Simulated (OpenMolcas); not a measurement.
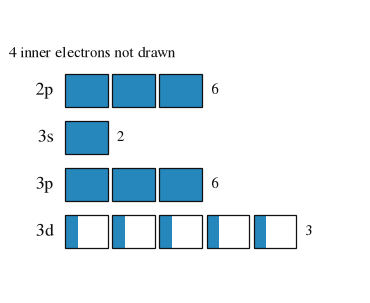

The outer shells of the leading configuration of the lowest level: a box for each of the 2l + 1 orbitals, shaded by the share of the shell that is filled, with the electron count at the right.

## Multiconfigurational calculation, with input and output: Cr³⁺

- system: Cr³⁺, among 6 point charges of −2 e at 1.99 Å, octahedron (Oh), whose field is part of the energies.
- method: state-averaged CASSCF, active space 3 electrons in the shell 3d, basis ANO-RCC-VDZP, DKH2 scalar Hamiltonian, spin-orbit coupling by RASSI with atomic mean-field integrals (OpenMolcas)

**Input file**
```
&GATEWAY
Coord
1

Cr 0.0 0.0 0.0
Basis=ANO-RCC-VDZP
Group=XYZ
NoMove
AngMom=0.0 0.0 0.0
AMFI
XField
3 Angstrom 0
1.990000 0.000000 0.000000 -2.000000
0.000000 1.990000 0.000000 -2.000000
0.000000 0.000000 1.990000 -2.000000
&SEWARD
&RASSCF
FileOrb=start.orb
Symmetry=1
Spin=4
nActEl=3 0 0
Inactive=3 6
Ras2=5 0
CIRoot=10 10 1
SDav=10
CIMx=300
Iter=120 100
PrWF=0.3
OrbListing=Nothing
MaxOrb=0
>>> COPY $Project.JobIph JOB001
&RASSCF
FileOrb=start.orb
Symmetry=1
Spin=2
nActEl=3 0 0
Inactive=3 6
Ras2=5 0
CIRoot=40 40 1
SDav=40
CIMx=300
Iter=120 100
PrWF=0.3
OrbListing=Nothing
MaxOrb=0
>>> COPY $Project.JobIph JOB002
&RASSI
NrOfJobIphs=2 10 40
1 2 3 4 5 6 7 8 9 10
1 2 3 4 5 6 7 8 9 10 11 12 13 14 15 16 17 18 19 20 21 22 23 24 25 26 27
28 29 30 31 32 33 34 35 36 37 38 39 40
IphNames
JOB001
JOB002
EJob
SpinOrbit
DIPRint=1.0
SOCoupling=1000.0
Subsets=2
Property=9
'ANGMOM' 1 'ANGMOM' 2 'ANGMOM' 3 'MLTPL  1' 1 'MLTPL  1' 2 'MLTPL  1' 3
'AMFI' 1 'AMFI' 2 'AMFI' 3
SOProperty=3
'ANGMOM' 1 'ANGMOM' 2 'ANGMOM' 3
```

The file start.orb holds starting orbitals from an earlier step. A driver script formed the levels outside the program, from RASSI's spin-orbit matrix and the active-space energies, averaged over the components of each term or state.

Run as:
```bash
OMP_NUM_THREADS=1 MOLCAS_MEM=1689 MOLCAS_PROJECT=a pymolcas a.inp > a.log  # once for each step of the input, in one work folder
```

**The program's output (extracts)**
```
--- SEWARD ---
Basis set label: CR.ANO-RCC...5S4P2D1F.

      Electronic valence basis set:
      ------------------
      Associated Effective Charge  24.000000 au
      Associated Actual Charge     24.000000 au
      Nuclear Model: Point charge

      Shell  nPrim  nBasis  Cartesian Spherical Contaminant
         s      21       5        X
         p      15       4        X
         d      10       2                 X
         f       6       1                 X
                  Relativistic Douglas-Kroll-Hess integrals:
                    - DKH order of Hamiltonian: 2
                    - DKH order of Properties : 0
                  Atomic mean-field integrals
--- RASSCF ---
Wave function specifications:
      -----------------------------

      Number of closed shell electrons          18
      Number of electrons in active shells       3
      Max number of holes in RAS1 space          0
      Max nr of electrons in RAS3 space          0
      Number of inactive orbitals                9
      Number of active orbitals                  5
      Number of secondary orbitals              20
      Spin quantum number                      1.5
      State symmetry                             1
Orbital specifications:
      -----------------------

      Symmetry species                           1   2
                                                ag  au
      Frozen orbitals                            0   0
      Inactive orbitals                          3   6
      Active orbitals                            5   0
      RAS1 orbitals                              0   0
      RAS2 orbitals                              5   0
      RAS3 orbitals                              0   0
      Secondary orbitals                         7  13
      Deleted orbitals                           0   0
      Number of basis functions                 15  19
      Number of CSFs                            10
      Number of root(s) required                10
      Iter CI   SX   CI       RASSCF       Energy    max ROT     max BLB   max BLB  Level Ln srch  Step   QN
          iter iter root      energy       change     param      element    value   shift minimum  type update
 Nr of preliminary CI iterations:   1
      Total energies have been shifted. Add                -1000.00 au
        1   1    6    0   -57.07287140    0.00E+00  -2.22E-01*   5  11 2 -3.81E-01*  0.15   0.00    SX    NO
        2   1    6    0   -57.29505452   -2.22E-01* -4.07E-02    4  10 2  1.99E-01*  0.43   0.00    SX    NO
        3   1    6    0   -57.31204186   -1.70E-02* -1.80E-02    5  11 2 -3.07E-02*  0.34   0.00    SX    NO
        4   1    5    0   -57.31334697   -1.31E-03* -4.34E-03    6  12 2  1.67E-02*  0.37   0.00    SX    NO
        5   1    5    0   -57.31348560   -1.39E-04* -1.34E-03    6  12 2 -3.94E-03*  0.36   0.77    QN   YES
        6   1    4    0   -57.31350113   -1.55E-05*  1.00E-04    3  10 1  2.10E-04*  0.36   1.02    QN   YES
        7   1    4    0   -57.31350121   -7.93E-08*  2.47E-05    3  10 1  6.43E-05   0.36   1.27    QN   YES
        8   1    3    0   -57.31350121   -4.28E-09   9.44E-07    6   9 2 -2.07E-06   0.36   1.01    QN   YES
      Convergence after  8 iterations
        9   1    3    0   -57.31350121   -4.32E-12   9.44E-07    6   9 2 -3.47E-07   0.36   1.01    QN   YES
      Natural orbitals and occupation numbers for root  1
      sym 1:   1.000000   1.000000  -0.000000   1.000000  -0.000000
      Natural orbitals and occupation numbers for root  2
      sym 1:   1.000000   0.238804   0.761196   0.761196   0.238804
      Natural orbitals and occupation numbers for root  3
      sym 1:   1.000000   0.198562   0.801438   0.801438   0.198562
::    RASSCF root number  1 Total energy:  -1057.36488936
::    RASSCF root number  2 Total energy:  -1057.34199698
::    RASSCF root number  3 Total energy:  -1057.34199698
::    RASSCF root number  4 Total energy:  -1057.34199698
::    RASSCF root number  5 Total energy:  -1057.32433337
::    RASSCF root number  6 Total energy:  -1057.32433337
::    RASSCF root number  7 Total energy:  -1057.32433337
::    RASSCF root number  8 Total energy:  -1057.25704391
::    RASSCF root number  9 Total energy:  -1057.25704391
::    RASSCF root number 10 Total energy:  -1057.25704391
--- RASSCF ---
Wave function specifications:
      -----------------------------

      Number of closed shell electrons          18
      Number of electrons in active shells       3
      Max number of holes in RAS1 space          0
      Max nr of electrons in RAS3 space          0
      Number of inactive orbitals                9
      Number of active orbitals                  5
      Number of secondary orbitals              20
      Spin quantum number                      0.5
      State symmetry                             1
Orbital specifications:
      -----------------------

      Symmetry species                           1   2
                                                ag  au
      Frozen orbitals                            0   0
      Inactive orbitals                          3   6
      Active orbitals                            5   0
      RAS1 orbitals                              0   0
      RAS2 orbitals                              5   0
      RAS3 orbitals                              0   0
      Secondary orbitals                         7  13
      Deleted orbitals                           0   0
      Number of basis functions                 15  19
      Number of CSFs                            40
      Number of root(s) required                40
      Iter CI   SX   CI       RASSCF       Energy    max ROT     max BLB   max BLB  Level Ln srch  Step   QN
          iter iter root      energy       change     param      element    value   shift minimum  type update
 Nr of preliminary CI iterations:   1
      Total energies have been shifted. Add                -1000.00 au
        1   1    3    0   -57.19844485    0.00E+00   1.55E-02    7  14 1 -1.26E-02*  0.35   0.00    SX    NO
        2   1    5    0   -57.19948388   -1.04E-03* -1.41E-03    5  10 2 -1.38E-02*  0.34   0.00    SX    NO
        3   1    5    0   -57.19956656   -8.27E-05*  1.43E-03    3  10 2 -1.48E-03*  0.34   0.00    SX    NO
        4   1    5    0   -57.19957414   -7.58E-06* -2.05E-04    5  10 2 -1.27E-03*  0.34   0.00    SX    NO
        5   1    4    0   -57.19957489   -7.53E-07*  1.09E-04    5  10 2  2.44E-04*  0.34   0.79    QN   YES
        6   1    4    0   -57.19957498   -8.84E-08*  1.63E-05    3  10 1 -2.04E-05   0.34   1.07    QN   YES
        7   1    3    0   -57.19957498   -1.46E-09   1.61E-06    3  10 1 -5.28E-06   0.34   1.12    QN   YES
      Convergence after  7 iterations
        8   1    3    0   -57.19957498   -2.68E-11   1.61E-06    5   7 2  2.08E-07   0.34   1.12    QN   YES
      Natural orbitals and occupation numbers for root  1
      sym 1:   0.061361   0.922039   1.000928   0.919115   0.096557
      Natural orbitals and occupation numbers for root  2
      sym 1:   0.096557   0.972682   0.893793   0.975607   0.061361
      Natural orbitals and occupation numbers for root  3
      sym 1:   0.196104   0.846418   0.948285   0.941806   0.067386
::    RASSCF root number  1 Total energy:  -1057.27592523
::    RASSCF root number  2 Total energy:  -1057.27592523
::    RASSCF root number  3 Total energy:  -1057.27238199
::    RASSCF root number  4 Total energy:  -1057.27238199
::    RASSCF root number  5 Total energy:  -1057.27238199
::    RASSCF root number  6 Total energy:  -1057.26355175
::    RASSCF root number  7 Total energy:  -1057.25665978
::    RASSCF root number  8 Total energy:  -1057.25665978
::    RASSCF root number  9 Total energy:  -1057.25665978
::    RASSCF root number 10 Total energy:  -1057.24348994
::    RASSCF root number 11 Total energy:  -1057.24348994
::    RASSCF root number 12 Total energy:  -1057.24348994
::    RASSCF root number 13 Total energy:  -1057.24244250
::    RASSCF root number 14 Total energy:  -1057.24244250
::    RASSCF root number 15 Total energy:  -1057.24244250
::    RASSCF root number 16 Total energy:  -1057.23368292
::    RASSCF root number 17 Total energy:  -1057.23368292
::    RASSCF root number 18 Total energy:  -1057.22393570
::    RASSCF root number 19 Total energy:  -1057.22393570
::    RASSCF root number 20 Total energy:  -1057.22393570
::    RASSCF root number 21 Total energy:  -1057.21826212
::    RASSCF root number 22 Total energy:  -1057.21826212
::    RASSCF root number 23 Total energy:  -1057.21826212
::    RASSCF root number 24 Total energy:  -1057.21111862
::    RASSCF root number 25 Total energy:  -1057.21111862
::    RASSCF root number 26 Total energy:  -1057.21111862
::    RASSCF root number 27 Total energy:  -1057.19568630
::    RASSCF root number 28 Total energy:  -1057.19568630
::    RASSCF root number 29 Total energy:  -1057.15955640
::    RASSCF root number 30 Total energy:  -1057.15666153
--- RASSI ---
SPIN-FREE ENERGIES:
  (Shifted by EMIN (a.u.) =      -1057.3648893612)

 SF State       Relative EMIN(au)   Rel lowest level(eV)    D:o, cm**(-1)      L_eff

     1             0.0000000000        0.0000000000              0.0000         3.0
     2             0.0228923774        0.6229333225           5024.2961         3.0
     3             0.0228923774        0.6229333225           5024.2961         3.0
     4             0.0228923774        0.6229333225           5024.2961         3.0
     5             0.0405559939        1.1035848147           8901.0118         3.0
     6             0.0405559939        1.1035848147           8901.0118         3.0
     7             0.0405559939        1.1035848147           8901.0118         3.0
    11             0.0889641318        2.4208373522          19525.3700         4.0
    12             0.0889641318        2.4208373522          19525.3700         4.0
    13             0.0925073700        2.5172537747          20303.0209         4.1
    14             0.0925073700        2.5172537747          20303.0209         4.1
    15             0.0925073700        2.5172537747          20303.0209         4.1
    16             0.1013376062        2.7575367446          22241.0338         4.0
     8             0.1078454502        2.9346242014          23669.3404         1.1
     9             0.1078454502        2.9346242014          23669.3404         1.1
    10             0.1078454502        2.9346242014          23669.3404         1.1
    17             0.1082295797        2.9450768963          23753.6471         3.8
    18             0.1082295797        2.9450768963          23753.6471         3.8
    19             0.1082295797        2.9450768963          23753.6471         3.8
    20             0.1213994208        3.3034465293          26644.0931         4.5
    21             0.1213994208        3.3034465293          26644.0931         4.5
    22             0.1213994208        3.3034465293          26644.0931         4.5
    23             0.1224468654        3.3319489482          26873.9806         3.8
    24             0.1224468654        3.3319489482          26873.9806         3.8
    25             0.1224468654        3.3319489482          26873.9806         3.8
    26             0.1312064376        3.5703090523          28796.4845         3.9
    27             0.1312064376        3.5703090523          28796.4845         3.9
    28             0.1409536592        3.8355444635          30935.7524         3.6
    29             0.1409536592        3.8355444635          30935.7524         3.6
    30             0.1409536592        3.8355444635          30935.7524         3.6
    31             0.1466272394        3.9899304462          32180.9593         4.7
    32             0.1466272394        3.9899304462          32180.9593         4.7
    33             0.1466272394        3.9899304462          32180.9593         4.7
    34             0.1537707457        4.1843151548          33748.7777         3.2
    35             0.1537707457        4.1843151548          33748.7777         3.2
    36             0.1537707457        4.1843151548          33748.7777         3.2
    37             0.1692030659        4.6042499808          37135.7805         3.6
    38             0.1692030659        4.6042499808          37135.7805         3.6
    39             0.2053329637        5.5873945854          45065.3765         3.0
    40             0.2082278320        5.6661679644          45700.7267         3.0
Eigenvalues of complex Hamiltonian:
   -----------------------------------
  (Shifted by EMIN (a.u.) =      -1057.3648893612)

 SO State       Relative EMIN(au)   Rel lowest level(eV)    D:o, cm**(-1)     J-value

     1            -0.0001739085        0.0000000000              0.0000         2.6
     2            -0.0001739085        0.0000000000              0.0000         2.7
     3            -0.0001739085        0.0000000000              0.0000         2.7
     4            -0.0001739085        0.0000000000              0.0000         2.6
     5             0.0222882539        0.6112265790           4929.8748         2.5
     6             0.0222882539        0.6112265790           4929.8748         2.5
     7             0.0226389081        0.6207683646           5006.8345         2.6
     8             0.0226389081        0.6207683646           5006.8345         2.6
     9             0.0226389081        0.6207683646           5006.8345         2.8
    10             0.0226389081        0.6207683646           5006.8345         2.8
    11             0.0229914304        0.6303609860           5084.2042         2.9
    12             0.0229914304        0.6303609860           5084.2042         2.9
    13             0.0229914304        0.6303609860           5084.2042         2.6
    14             0.0229914304        0.6303609860           5084.2042         2.6
    15             0.0231679707        0.6351648925           5122.9503         2.9
    16             0.0231679707        0.6351648925           5122.9503         2.9
    17             0.0395660745        1.0813800293           8721.9181         2.3
    18             0.0395660745        1.0813800293           8721.9181         2.3
    19             0.0397189547        1.0855401095           8755.4714         2.4
    20             0.0397189547        1.0855401095           8755.4714         2.4
    21             0.0397189547        1.0855401095           8755.4714         2.5
    22             0.0397189547        1.0855401095           8755.4714         2.5
    23             0.0412586424        1.1274371479           9093.3939         3.4
    24             0.0412586424        1.1274371479           9093.3939         3.0
    25             0.0412586424        1.1274371479           9093.3939         2.8
    26             0.0412586424        1.1274371479           9093.3939         3.2
    27             0.0421559664        1.1518545779           9290.3337         3.4
    28             0.0421559664        1.1518545779           9290.3337         3.4
    29             0.0887619793        2.4200687962          19519.1712         2.8
    30             0.0887619793        2.4200687962          19519.1712         2.8
    31             0.0887619793        2.4200687962          19519.1712         3.4
    32             0.0887619793        2.4200687962          19519.1712         3.4
    33             0.0923166726        2.5167969290          20299.3362         3.0
    34             0.0923166726        2.5167969290          20299.3362         3.0
    35             0.0923166726        2.5167969290          20299.3362         3.9
    36             0.0923166726        2.5167969290          20299.3362         3.9
    37             0.0928008913        2.5299731908          20405.6099         3.1
    38             0.0928008913        2.5299731908          20405.6099         3.1
    39             0.1015731356        2.7686781182          22330.8950         3.4
    40             0.1015731356        2.7686781182          22330.8950         3.4
    41             0.1066627452        2.9071734514          23447.9352         0.5
Weights of the five most important spin-orbit-free states for each spin-orbit state.

 SO State  Total energy (au)           Spin-free states, spin, and weights
 -------------------------------------------------------------------------------------------------------
    1        -0.000174       1 1.5  0.9936    4 1.5  0.0032    2 1.5  0.0023    3 1.5  0.0006   18 0.5  0.0001
    2        -0.000174       1 1.5  0.9936    3 1.5  0.0032    2 1.5  0.0023    4 1.5  0.0005   19 0.5  0.0002
    3        -0.000174       1 1.5  0.9936    3 1.5  0.0023    2 1.5  0.0022    4 1.5  0.0015   18 0.5  0.0001
    4        -0.000174       1 1.5  0.9936    4 1.5  0.0028    3 1.5  0.0019    2 1.5  0.0013   17 0.5  0.0002
    5         0.022288       4 1.5  0.3326    3 1.5  0.3326    2 1.5  0.3326    7 1.5  0.0006    5 1.5  0.0006
    6         0.022288       2 1.5  0.3326    3 1.5  0.3326    4 1.5  0.3326    6 1.5  0.0006    5 1.5  0.0006
    7         0.022639       4 1.5  0.5117    2 1.5  0.2826    3 1.5  0.1917    1 1.5  0.0058    7 1.5  0.0032
    8         0.022639       4 1.5  0.4508    3 1.5  0.2754    2 1.5  0.2597    1 1.5  0.0058    7 1.5  0.0033
    9         0.022639       3 1.5  0.4707    2 1.5  0.3092    4 1.5  0.2061    1 1.5  0.0058    6 1.5  0.0030
   10         0.022639       2 1.5  0.4631    3 1.5  0.3769    4 1.5  0.1460    1 1.5  0.0058    6 1.5  0.0032
   11         0.022991       4 1.5  0.4774    2 1.5  0.2615    3 1.5  0.2510    5 1.5  0.0035    6 1.5  0.0035
   12         0.022991       4 1.5  0.4784    2 1.5  0.2612    3 1.5  0.2503    6 1.5  0.0040    5 1.5  0.0030
```

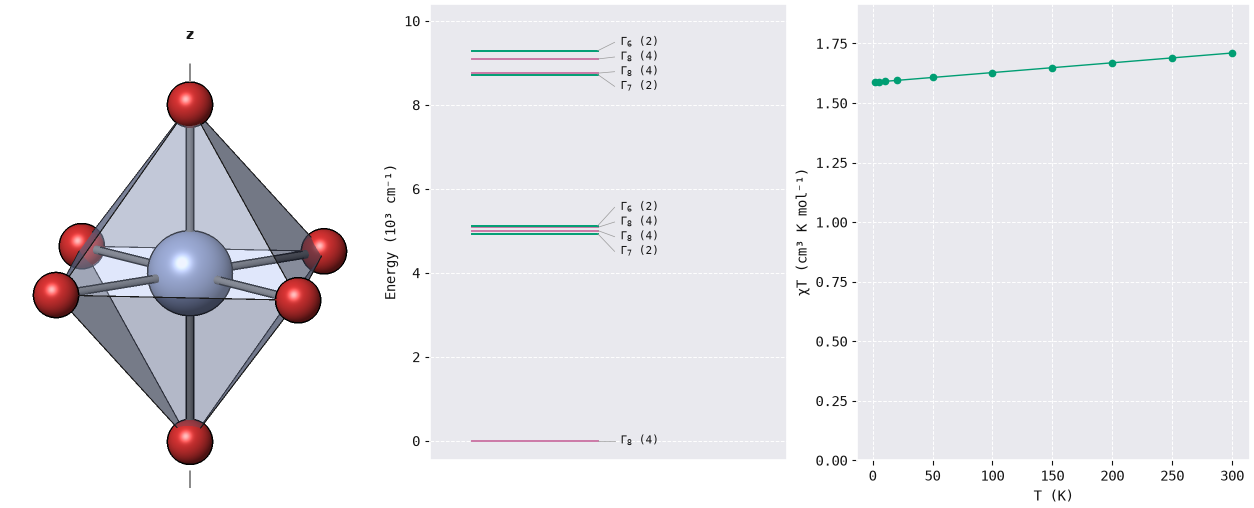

Cr³⁺ (3d³) among 6 point charges of −2 e at 1.99 Å, arranged as: octahedron (Oh), with its levels and susceptibility. Labels give the representation in O, Td, D4 or D3 as the site allows (double group for half-integer spin) where it could be assigned and, in brackets, the degeneracy; spin-free states, where drawn, share the zero of the spin-orbit levels. Powder susceptibility by Van Vleck's formula. The ground level is Γ₈, 4-fold degenerate, 100 % from states of spin multiplicity 4. The next level lies at 4,930 cm⁻¹ (Γ₇). χT is 1.59 cm³ K mol⁻¹ at 2 K and 1.71 at 300 K, an effective moment of 3.70 μB.

**Summary**

- outcome: converged
- energy of the lowest spin-free term: −1057.36489 hartree
- energy of the lowest spin-orbit level: −1057.36506 hartree
- largest spread among components of a term: 0.0 cm⁻¹
- hardware: 1 thread of Intel Xeon (Sapphire Rapids), 10 GiB of memory available, shared host
- wall time: 10 s

**Remarks**

Without dynamic correlation the splittings between terms come out too large, often by 20 to 50 %. Caveats: point charges lack covalency, field too small at true ligand charges.
